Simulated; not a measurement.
# Dielectric function of CaSe

CaSe, cubic, space group Fm3̄m (No. 225), a = 5.912 Å. The run used r²SCAN, from independent transitions between the bands, on a mesh of 8 × 8 × 8 k-points, with Gaussian lines of 0.25 eV full width.

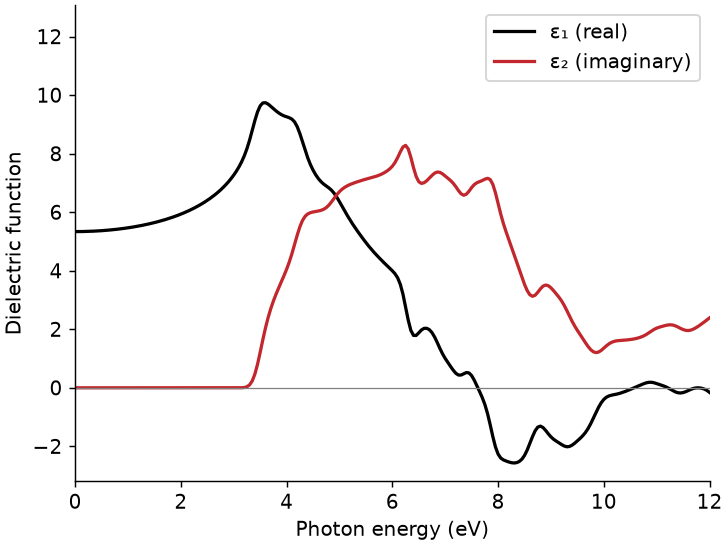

The curve of ε₁ starts from ε∞ = 5.34, which gives a refractive index of 2.31 for light well below the gap. ε₂ is largest at 6.2 eV, where it reaches 8.28, with a further clear peak at 7.8 eV. ε₁ first turns negative at 7.6 eV. The smallest vertical gap on the mesh is 3.44 eV.

Small bumps, above all near the onset, can be left over from the k-mesh. The attraction between electron and hole is left out; it would move strength to lower energies. Local fields are left out too. The smallest gap of all, 2.55 eV on the mesh, is indirect; the weak absorption that sets in there needs phonons and is missing here. r²SCAN as a rule gives too small gaps, so direct absorption probably starts at a higher energy in the real crystal.

Values given without a source come from calculations.

Run time: 3.6 s on 4 threads of AMD EPYC 9R45 (Zen 5), shared host (SCF and optical response, r2SCAN, CaSe, 2 atoms, k-mesh 7×7×7, cutoff 500 eV, dense mesh 8×8×8).
